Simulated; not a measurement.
**Geometry relaxation, with input and output: Ti₁₆SiO₃₂ (part 2 of 2)**

Continued. System: Ti₁₆SiO₃₂ (defect cell, 49 atoms in the cell). Method: DFT PBE, scalar-relativistic, plane waves, PAW, PAW set soft_1, no spin polarisation; cutoff 420 eV, 1×1×1 k-mesh, Fermi–Dirac smearing of 0.02 eV. The structure derives from an entry of the Crystallography Open Database. It belongs to a series of runs on one base structure; here: start relaxed.

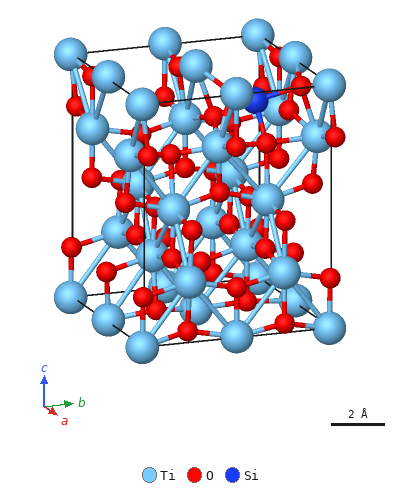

The geometry at step 7 of the log (ball-and-stick view of the cell of the calculation, seen slightly off an axis).

## Output, continued
```
--- Forces (eV/Å), atoms counted from 1 ---
  atom   1  Ti     0.01431590    -0.00884278    -0.00657100
  atom   2  Ti    -0.00713307    -0.00316036    -0.02382701
  atom   3  O      0.00697789     0.01133972    -0.00527493
  atom   4  O      0.01975433    -0.00411871     0.00452544
  atom   5  O     -0.00947475    -0.01459185     0.02362078
  atom   6  O      0.00429749     0.02353924    -0.00763608
  atom   7  Ti    -0.01967607     0.00022434    -0.00794037
  atom   8  Ti    -0.01979800    -0.00130746    -0.01576773
  atom   9  O      0.04053564     0.01820985     0.01595291
  atom  10  O     -0.02063304    -0.01467983     0.00284208
  atom  11  O     -0.00301858     0.00522001     0.01730583
  atom  12  O     -0.03125662     0.00476050    -0.00899989
  atom  13  Ti     0.00062243     0.00419980     0.01381148
  atom  14  Ti    -0.00173866    -0.01965961    -0.02305395
  atom  15  O      0.01060958     0.00487786    -0.00080885
  atom  16  O     -0.01474321     0.01311627     0.00191494
  atom  17  O     -0.01352215     0.02123426     0.00480459
  atom  18  O      0.05793433     0.00762977     0.01592985
  atom  19  Ti     0.00023627    -0.00067857     0.01925240
  atom  20  Ti    -0.02327681    -0.00563608    -0.01918398
  atom  21  O      0.00562155     0.00482250    -0.01259071
  atom  22  O     -0.02924701    -0.01348926    -0.01284366
  atom  23  O     -0.00317517    -0.01290059    -0.01501502
  atom  24  O     -0.00349745    -0.00617143     0.00731367
  atom  25  Ti    -0.01720768     0.02639400    -0.00111593
  atom  26  Ti    -0.04502738    -0.01260268    -0.00404691
  atom  27  O      0.04267808    -0.02230992     0.02086886
  atom  28  O     -0.01133945     0.00462814    -0.00617243
  atom  29  O      0.01678054    -0.00949249     0.00242800
  atom  30  O     -0.04251525    -0.01526605    -0.00867728
  atom  31  Ti     0.00508189     0.01486739    -0.00654237
  atom  32  Ti     0.01893824     0.02340348    -0.00722739
  atom  33  O     -0.00034788     0.01707026    -0.00898492
  atom  34  O      0.02141431    -0.00647616     0.00450575
  atom  35  O     -0.02842731    -0.02025552    -0.02348384
  atom  36  O      0.00177058     0.00892415     0.01773480
  atom  37  Ti     0.00908946    -0.01111299     0.01198449
  atom  38  Ti    -0.01494269    -0.00195350     0.00918752
  atom  39  O      0.01086833     0.00700520     0.00852045
  atom  40  O     -0.01094672     0.00570403    -0.01880255
  atom  41  O     -0.00038396    -0.00752513     0.00428388
  atom  42  O      0.02200537     0.01549027     0.00687169
  atom  43  Ti     0.03191881    -0.00372647     0.00571824
[...]
  atom  44  Ti     0.04225201    -0.00291551     0.01069867
  atom  45  O     -0.01450461    -0.02655915    -0.00522321
  atom  46  O      0.01809729     0.00110465     0.00704471
  atom  47  O     -0.01018019     0.00338591    -0.02412649
  atom  48  O     -0.01285154     0.00906325     0.02818635
  atom  49  Si     0.00701949    -0.01081097     0.00862847
  max |Σ_I F_I| component: 4.55e-5 eV/Å
--- Relaxed structure (10 steps of the walk, 10 accepted, 0 SCFs on fresh bases) ---
  F+E_penalty+E_count = -58855.70975005 eV   max|allowed force component| = 5.794e-2 eV/Å
  atoms:
    - { symbol: Ti, position: [-0.0037850716658203694, -0.0008681404194436334, 0.0010958655868881454] }
    - { symbol: Ti, position: [-0.0045657229394560584, 0.24903889625283096, 0.25018820962595595] }
    - { symbol: O, position: [-0.004365625397375024, 0.0002763011013903131, 0.20425479448586048] }
    - { symbol: O, position: [0.0005132271440426992, 0.24950545508089847, 0.46314597269680047] }
    - { symbol: O, position: [-0.03950277671206513, 0.24895208647571698, 0.03781956065268882] }
    - { symbol: O, position: [0.004647993655210035, 0.020292459917209692, 0.78638246545318] }
    - { symbol: Ti, position: [0.4821868062339988, 0.014154213253186521, 0.012667529708409097] }
    - { symbol: Ti, position: [0.4990315892017032, 0.24905632069972453, 0.2533148417095407] }
    - { symbol: O, position: [0.5155978084205372, -0.003171508665544588, 0.20958864866462126] }
    - { symbol: O, position: [0.4978991968069074, 0.25018527655261613, 0.4540332132093922] }
    - { symbol: O, position: [0.5440877155119962, 0.24877664571933275, 0.03516228662938657] }
    - { symbol: O, position: [0.5031501620999692, -0.0629128770529226, 0.8016647847486794] }
    - { symbol: Ti, position: [-0.0037158889007462784, 0.49844582824271305, 0.0008525009964656264] }
    - { symbol: Ti, position: [0.0010637680229044985, 0.7489235839953012, 0.24568718987431462] }
    - { symbol: O, position: [-0.005054208311429706, 0.4972348249570563, 0.20410469274081292] }
    - { symbol: O, position: [0.002018380671171105, 0.7491414889928436, 0.45941731791969365] }
    - { symbol: O, position: [0.01881653664783364, 0.7487318843537866, 0.039679176294312106] }
    - { symbol: O, position: [0.004326769460446451, 0.47678838715600796, 0.7862399539396491] }
    - { symbol: Ti, position: [0.25382942210108445, 0.24940834551483718, 0.49986104291525196] }
    - { symbol: Ti, position: [0.25447103564868895, 0.4991216803773668, 0.7491945491479037] }
    - { symbol: O, position: [0.28982345324478354, 0.24913591207338734, 0.7122138539067511] }
    - { symbol: O, position: [0.24624105373458452, 0.47668033874784305, 0.9636946177231193] }
    - { symbol: O, position: [0.2538017603882026, 0.49781550416664866, 0.5461539890683523] }
    - { symbol: O, position: [0.24870237252901817, 0.24911658575744114, 0.2876752515510531] }
    - { symbol: Ti, position: [0.48268422196310495, 0.4834149070611538, 0.012430422277299921] }
    - { symbol: Ti, position: [0.493179608767163, 0.7489205247959677, 0.255572009786359] }
    - { symbol: O, position: [0.5162990377047956, 0.5009119968884367, 0.20921107692501403] }
    - { symbol: O, position: [0.4960793697363644, 0.7490242544409166, 0.4554296366522021] }
    - { symbol: O, position: [0.49611399413477353, 0.7490047467821306, 0.02855138889114653] }
    - { symbol: O, position: [0.503281358009793, 0.5612818573627875, 0.8015988498835904] }
    - { symbol: Ti, position: [0.7511716794873912, 0.24898174215788543, 0.4985214939263467] }
    - { symbol: Ti, position: [0.7682512575602094, 0.48384206544018044, 0.7373652692878591] }
    - { symbol: O, position: [0.7061813364565956, 0.24894033134507182, 0.7157938874056984] }
    - { symbol: O, position: [0.7466895408716265, 0.5607153787743094, 0.9486908966995604] }
    - { symbol: O, position: [0.7320476342999148, 0.501521405630252, 0.540781649348574] }
    - { symbol: O, position: [0.7517995839954378, 0.24806657622004294, 0.2966422666651535] }
    - { symbol: Ti, position: [0.24845530385807152, 0.7492024594113904, 0.5039913717393126] }
    - { symbol: Ti, position: [0.2544751276401681, -0.0005888809109904035, 0.7489167770994342] }
    - { symbol: O, position: [0.23128243706081492, 0.7491344871386109, 0.7101181457648087] }
    - { symbol: O, position: [0.2459607005529918, 0.021522274728643667, 0.9637805058390911] }
    - { symbol: O, position: [0.2539312830788285, 0.0008402011660544199, 0.54573023294843] }
    - { symbol: O, position: [0.2475914383553594, 0.7476603896184366, 0.2905538585798639] }
    - { symbol: Ti, position: [0.7567358469615086, 0.7491215016185557, 0.49484389914798954] }
    - { symbol: Ti, position: [0.7682782049862388, 0.014067050999797426, 0.7373959424983481] }
    - { symbol: O, position: [0.7538552927916023, 0.7492116530752347, 0.721948267279936] }
    - { symbol: O, position: [0.7466355171410635, -0.06260329408677824, 0.9487767376800498] }
    - { symbol: O, position: [0.7312919392077701, -0.0032300385862091517, 0.5407432110026487] }
    - { symbol: O, position: [0.7535567033410807, 0.7484996717657186, 0.29439531192400437] }
    - { symbol: Si, position: [0.6251981244411425, 0.7491478439121716, 0.8752578814981989] }
```

## Trajectory as extended XYZ (Å, eV, eV/Å), 4 of the 10 frames kept, from step=1 to step=10
```
49
Lattice="7.5784 0.0000 0.0000 0.0000 7.5784 0.0000 0.0000 0.0000 9.5370" Properties=species:S:1:pos:R:3:forces:R:3 step=1 energy=-58848.74199
Ti    0.0000    0.0000    0.0000    0.5886   0.2719   0.1552
Ti    0.0000    1.8946    2.3843    0.0952  -0.0431  -0.0947
O     0.0000    0.0000    1.9827   -0.0459  -0.1009  -0.0241
O     0.0000    1.8946    4.3670   -0.1280   0.0004   0.0332
O     0.0000    1.8946    0.4015   -0.1419   0.0313  -0.0211
O     0.0000    0.0000    7.5543   -0.3553  -0.1131  -0.0984
Ti    3.7892    0.0000    0.0000   -1.4973   3.0341   0.5560
Ti    3.7892    1.8946    2.3843   -0.1654   0.0132   0.0525
O     3.7892    0.0000    1.9827    0.1195  -0.5440  -0.3837
O     3.7892    1.8946    4.3670    0.1176  -0.0040  -0.0551
O     3.7892    1.8946    0.4015    0.8072  -0.4354  -0.4608
O     3.7892    0.0000    7.5543    0.0299  -0.1711  -0.1679
Ti    0.0000    3.7892    0.0000    1.5046  -0.0822   0.1794
Ti    0.0000    5.6838    2.3843    0.1270   0.0538   0.0255
O     0.0000    3.7892    1.9827   -0.0948   0.0835  -0.0944
O     0.0000    5.6838    4.3670   -0.1674   0.0039   0.1021
O     0.0000    5.6838    0.4015   -0.3076  -0.0466  -0.1430
O     0.0000    3.7892    7.5543   -0.3582   0.0498   0.0171
Ti    1.8946    1.8946    4.7685   -0.0989  -0.0446   0.0544
Ti    1.8946    3.7892    7.1528   -1.3949  -0.1457  -0.1628
O     1.8946    1.8946    6.7512    0.1237  -0.0463   0.0101
O     1.8946    3.7892    9.1355    0.2356   0.0140  -0.0517
O     1.8946    3.7892    5.1700    0.0869   0.1008   0.0983
O     1.8946    1.8946    2.7858    0.1355  -0.0053  -0.0054
Ti    3.7892    3.7892    0.0000   -5.4658  -6.6911   4.9558
Ti    3.7892    5.6838    2.3843   -0.2853  -0.0932   1.9966
O     3.7892    3.7892    1.9827    0.2263   0.5544  -0.2979
O     3.7892    5.6838    4.3670    0.1271  -0.0041  -0.1108
O     3.7892    5.6838    0.4015    0.0371  -0.1763  -0.0636
O     3.7892    3.7892    7.5543   -0.6723   0.0380  -0.4551
Ti    5.6838    1.8946    4.7685    0.1116   0.0044  -0.1976
Ti    5.6838    3.7892    7.1528    4.5944  -4.8857  -4.0897
O     5.6838    1.8946    6.7512   -0.6208  -0.1309   0.4704
O     5.6838    3.7892    9.1355    0.3274   0.0939   0.5993
O     5.6838    3.7892    5.1700   -0.1705   0.4200   0.3513
O     5.6838    1.8946    2.7858   -0.1024  -0.0036   0.0900
Ti    1.8946    5.6838    4.7685   -0.1548   0.0397  -0.0325
Ti    1.8946    0.0000    7.1528   -0.6532   0.3149  -0.1711
O     1.8946    5.6838    6.7512    0.2858  -0.0437   0.1579
O     1.8946    0.0000    9.1355    0.3378  -0.1523   0.0767
O     1.8946    0.0000    5.1700    0.0442  -0.1044   0.0409
O     1.8946    5.6838    2.7858    0.2310   0.0140  -0.1261
Ti    5.6838    5.6838    4.7685    0.2377  -0.0274  -1.4942
Ti    5.6838    0.0000    7.1528    1.3357   2.4874  -0.6046
O     5.6838    5.6838    6.7512    0.1474   0.2065  -0.4162
O     5.6838    0.0000    9.1355    0.2374  -0.1605   0.0666
O     5.6838    0.0000    5.1700   -0.0708  -0.4058   0.3690
O     5.6838    5.6838    2.7858   -0.1758  -0.0033  -0.0193
Si    4.7005    5.3082    8.4034    0.8751   6.8344  -0.6169
49
Lattice="7.5784 0.0000 0.0000 0.0000 7.5784 0.0000 0.0000 0.0000 9.5370" Properties=species:S:1:pos:R:3:forces:R:3 step=4 energy=-58853.14556
Ti    0.0224    0.0152   -0.0096   -0.2820  -0.2654   0.0575
Ti    0.0089    1.8824    2.3778    0.0456  -0.1574   0.0642
O     0.0026   -0.0065    1.9646    0.0459   0.0255  -0.0107
O     0.0057    1.9015    4.3635    0.0111   0.0658   0.0749
O    -0.0658    1.9154    0.3955   -0.1655   0.1416  -0.0444
O     0.0377    0.0676    7.5231   -0.0219   0.1579  -0.1601
Ti    3.7423    0.0029    0.0061   -0.4148  -0.7877   0.0604
Ti    3.7904    1.7796    2.4444   -0.0968  -0.3052   0.4385
O     3.8005   -0.1118    1.9802    0.0291   0.1489   0.1238
O     3.7918    1.8659    4.3705   -0.0878   0.0016  -0.1850
O     3.9375    1.7792    0.4314    0.3323   0.2595  -0.1599
O     3.8400    0.0116    7.5022   -0.1620  -0.1883  -0.0369
Ti   -0.0162    3.7876    0.0326   -0.1964  -0.0595   0.3309
Ti    0.0082    5.6881    2.3665    0.0004   0.0753  -0.1130
O    -0.0126    3.7889    1.9796    0.0424   0.0189  -0.0985
O     0.0042    5.7000    4.3568    0.0304   0.0068   0.0959
O    -0.0455    5.6800    0.3733    0.1249   0.0248   0.0429
O    -0.0010    3.7685    7.5576   -0.0479  -0.0117  -0.1701
Ti    1.8941    1.9053    4.7701   -0.0320   0.0868  -0.0207
Ti    1.8687    3.8147    7.1447    0.3817   0.0729  -0.2432
O     1.9681    1.9296    6.7555    0.1565   0.1089   0.0918
O     1.8411    3.7151    9.1648   -0.1923  -0.1691   0.1051
O     1.9145    3.8034    5.1862   -0.0182  -0.1044   0.0871
O     1.9014    1.8616    2.7773   -0.0989   0.0029  -0.1189
Ti    3.5876    3.5540    0.1870    0.3439   0.8951  -0.3785
Ti    3.7553    5.6176    2.4899    0.0416   0.0761  -0.1391
O     3.7872    3.7074    2.0674   -0.0054  -0.1310  -0.0047
O     3.7810    5.6867    4.3881   -0.0789   0.0261  -0.1181
O     3.6978    5.5461    0.3892    0.3343  -0.1883  -0.9074
O     3.7996    3.9917    7.6550    0.6073   1.2137   0.2321
Ti    5.6942    1.8945    4.7069    0.2478  -0.0264  -0.4325
Ti    5.8217    3.6933    7.0188   -0.2503   0.1162  -0.1149
O     5.5635    1.9232    6.7096   -0.2340   0.2870   0.1844
O     5.5704    3.9453    9.1599   -0.0670   1.1676  -0.6416
O     5.6487    3.8167    5.1268   -0.1004   0.0108   0.2150
O     5.6903    1.8582    2.7730    0.1082   0.0203   0.1260
Ti    1.8737    5.6967    4.7918   -0.0358   0.0812   0.1026
Ti    1.9147    0.0386    7.1263    0.3216  -0.0293  -0.1628
O     1.9349    5.7030    6.7775   -0.1696  -0.0931  -0.0651
O     1.9122    0.0132    9.1250    0.0409   0.1311   0.0306
O     1.9020    0.0121    5.1691   -0.0101   0.0628   0.0736
O     1.8864    5.6606    2.7979   -0.1438  -0.0551  -0.0347
Ti    5.7111    5.7121    4.7021    0.2111   0.1327  -0.1357
Ti    5.7883    0.1378    7.0713    0.3601  -0.3186  -0.1475
O     5.7316    5.7356    6.7506   -0.8581  -0.3722   1.9247
O     5.7454    0.0080    9.0879    0.3156  -0.3979  -0.2010
O     5.6730    0.0146    5.1287   -0.1513  -0.0352  -0.0180
O     5.6798    5.6670    2.7729    0.1309  -0.0529   0.1979
Si    4.7221    5.5398    8.4299   -0.3432  -1.6689   0.2020
49
Lattice="7.5784 0.0000 0.0000 0.0000 7.5784 0.0000 0.0000 0.0000 9.5370" Properties=species:S:1:pos:R:3:forces:R:3 step=7 energy=-58855.35519
Ti   -0.0381   -0.0597   -0.0153    0.3610   0.2049   0.1433
Ti   -0.0001    1.8431    2.3711   -0.1734   0.1495  -0.0451
O    -0.0068   -0.0360    1.9540   -0.0645   0.0993  -0.1093
O     0.0152    1.9394    4.3957   -0.0641  -0.0426   0.0486
O    -0.2709    1.8641    0.3707   -0.0906  -0.1953  -0.1077
O     0.0306    0.1473    7.4869   -0.1448  -0.0105   0.1691
Ti    3.6618    0.0537    0.0510   -0.2871   0.2538   0.3194
Ti    3.7906    1.7854    2.4356   -0.0331   0.3900   0.0331
O     3.8568   -0.0983    1.9910    0.0637   0.1099  -0.2418
O     3.7848    1.8977    4.3281   -0.0753   0.0467   0.0433
O     4.0912    1.8308    0.3729    0.1098  -0.1072  -0.1801
O     3.8191   -0.2727    7.5979   -0.1518  -0.4953   0.2719
Ti   -0.0073    3.7528    0.0372   -0.0392   0.0334  -0.1495
Ti    0.0251    5.6595    2.3705    0.0080  -0.1227  -0.0643
O    -0.0036    3.7535    1.9648   -0.0397  -0.1124  -0.0518
O     0.0122    5.7110    4.3989   -0.0601   0.0108  -0.0156
O     0.1117    5.6487    0.3946    0.0918   0.1424  -0.0693
O     0.0222    3.7178    7.5057    0.0850  -0.0808  -0.0204
Ti    1.9098    1.9436    4.7566    0.1111  -0.0131  -0.0278
Ti    1.9149    3.8430    7.1325   -0.1118   0.0516   0.0677
O     2.1496    1.9604    6.7652    0.0676  -0.2256   0.0872
O     1.8581    3.5930    9.1729    0.1568  -0.0478   0.1120
O     1.9284    3.8210    5.1932   -0.0098  -0.0179   0.0036
O     1.8886    1.8573    2.7394    0.1077  -0.0573   0.0166
Ti    3.6523    3.6018    0.1240   -0.2445   0.0323   0.1276
Ti    3.7675    5.6257    2.4772   -0.1481  -0.0247  -0.0767
O     3.8406    3.7290    2.0067    0.0826   0.2586  -0.2743
O     3.7757    5.7035    4.3606   -0.0111   0.0104   0.0304
O     3.7361    5.6268    0.2445   -0.2390   0.3426   0.3173
O     3.8076    4.2742    7.6559   -0.1525  -0.4840  -0.0475
Ti    5.7035    1.9047    4.7217    0.0729   0.1791   0.2102
Ti    5.8186    3.6785    7.0410    0.1649  -0.0902  -0.1175
O     5.3799    1.9169    6.8030    0.0534  -0.2707   0.1646
O     5.6420    4.2556    9.0854    0.3431  -0.7644   0.0279
O     5.5745    3.8273    5.1800   -0.0512  -0.0810  -0.1698
O     5.7078    1.8533    2.8155   -0.0358  -0.0564  -0.0707
Ti    1.8750    5.7298    4.7981    0.0915  -0.0405   0.0751
Ti    1.9452    0.0665    7.1157   -0.0836  -0.0544  -0.0584
O     1.8136    5.7266    6.7648   -0.0630   0.0776  -0.0168
O     1.8641    0.0972    9.1454   -0.0984   0.0556   0.2459
O     1.9163    0.0529    5.1783    0.0047   0.0095   0.0556
O     1.8889    5.6278    2.7910    0.0029   0.0113  -0.0068
Ti    5.7277    5.7136    4.7404    0.1000  -0.2177  -0.1500
Ti    5.8120    0.1186    7.0555   -0.2026   0.3751  -0.2392
O     5.6276    5.7019    6.9297    0.4967  -0.0661  -0.6747
O     5.6456   -0.4805    9.0426   -0.0970  -0.3489   0.1061
O     5.5890    0.0051    5.1519   -0.0603  -0.0641   0.1879
O     5.7090    5.6235    2.8249    0.0262   0.0076   0.0202
Si    4.7477    5.5828    8.3926    0.2319   1.2393   0.1007
49
Lattice="7.5784 0.0000 0.0000 0.0000 7.5784 0.0000 0.0000 0.0000 9.5370" Properties=species:S:1:pos:R:3:forces:R:3 step=10 energy=-58855.70975
Ti   -0.0287   -0.0066    0.0105    0.0143  -0.0088  -0.0066
Ti   -0.0346    1.8873    2.3860   -0.0071  -0.0032  -0.0238
O    -0.0331    0.0021    1.9480    0.0070   0.0113  -0.0053
O     0.0039    1.8909    4.4170    0.0198  -0.0041   0.0045
O    -0.2994    1.8867    0.3607   -0.0095  -0.0146   0.0236
O     0.0352    0.1538    7.4997    0.0043   0.0235  -0.0076
Ti    3.6542    0.1073    0.1208   -0.0197   0.0002  -0.0079
Ti    3.7819    1.8874    2.4159   -0.0198  -0.0013  -0.0158
O     3.9074   -0.0240    1.9988    0.0405   0.0182   0.0160
O     3.7733    1.8960    4.3301   -0.0206  -0.0147   0.0028
O     4.1233    1.8853    0.3353   -0.0030   0.0052   0.0173
O     3.8131   -0.4768    7.6455   -0.0313   0.0048  -0.0090
Ti   -0.0282    3.7774    0.0081    0.0006   0.0042   0.0138
Ti    0.0081    5.6756    2.3431   -0.0017  -0.0197  -0.0231
O    -0.0383    3.7682    1.9465    0.0106   0.0049  -0.0008
O     0.0153    5.6773    4.3815   -0.0147   0.0131   0.0019
O     0.1426    5.6742    0.3784   -0.0135   0.0212   0.0048
O     0.0328    3.6133    7.4984    0.0579   0.0076   0.0159
Ti    1.9236    1.8901    4.7672    0.0002  -0.0007   0.0193
Ti    1.9285    3.7825    7.1451   -0.0233  -0.0056  -0.0192
O     2.1964    1.8881    6.7924    0.0056   0.0048  -0.0126
O     1.8661    3.6125    9.1908   -0.0292  -0.0135  -0.0128
O     1.9234    3.7726    5.2087   -0.0032  -0.0129  -0.0150
O     1.8848    1.8879    2.7436   -0.0035  -0.0062   0.0073
Ti    3.6580    3.6635    0.1185   -0.0172   0.0264  -0.0011
Ti    3.7375    5.6756    2.4374   -0.0450  -0.0126  -0.0040
O     3.9127    3.7961    1.9952    0.0427  -0.0223   0.0209
O     3.7595    5.6764    4.3434   -0.0113   0.0046  -0.0062
O     3.7597    5.6763    0.2723    0.0168  -0.0095   0.0024
O     3.8141    4.2536    7.6448   -0.0425  -0.0153  -0.0087
Ti    5.6927    1.8869    4.7544    0.0051   0.0149  -0.0065
Ti    5.8221    3.6667    7.0323    0.0189   0.0234  -0.0072
O     5.3517    1.8866    6.8265   -0.0003   0.0171  -0.0090
O     5.6587    4.2493    9.0477    0.0214  -0.0065   0.0045
O     5.5477    3.8007    5.1574   -0.0284  -0.0203  -0.0235
O     5.6974    1.8799    2.8291    0.0018   0.0089   0.0177
Ti    1.8829    5.6778    4.8066    0.0091  -0.0111   0.0120
Ti    1.9285   -0.0045    7.1424   -0.0149  -0.0020   0.0092
O     1.7528    5.6772    6.7724    0.0109   0.0070   0.0085
O     1.8640    0.1631    9.1916   -0.0109   0.0057  -0.0188
O     1.9244    0.0064    5.2046   -0.0004  -0.0075   0.0043
O     1.8763    5.6661    2.7710    0.0220   0.0155   0.0069
Ti    5.7348    5.6771    4.7193    0.0319  -0.0037   0.0057
Ti    5.8223    0.1066    7.0325    0.0423  -0.0029   0.0107
O     5.7130    5.6778    6.8852   -0.0145  -0.0266  -0.0052
O     5.6583   -0.4744    9.0485    0.0181   0.0011   0.0070
O     5.5420   -0.0245    5.1571   -0.0102   0.0034  -0.0241
O     5.7108    5.6724    2.8076   -0.0129   0.0091   0.0282
Si    4.7380    5.6773    8.3473    0.0070  -0.0108   0.0086
```

## Key numbers

| quantity | value |
| --- | --- |
| outcome | converged |
| electrons treated | 388 |
| free energy | −58855.7098 eV |
| Fermi energy | 10.460 eV |
| final volume | 547.73 Å³ |
| largest force (length of the vector) at the end | 0.061 eV/Å |
| hardware | 2 threads of Arm Neoverse V2, 24 GiB of memory available, shared host |
| wall time | 66 s (CPU time 2.1 min) |
| peak memory | 0.71 GiB |

## Notes

The input asks for low accuracy. The k-point mesh may be coarse for a cell of this size, so the results may not be converged.
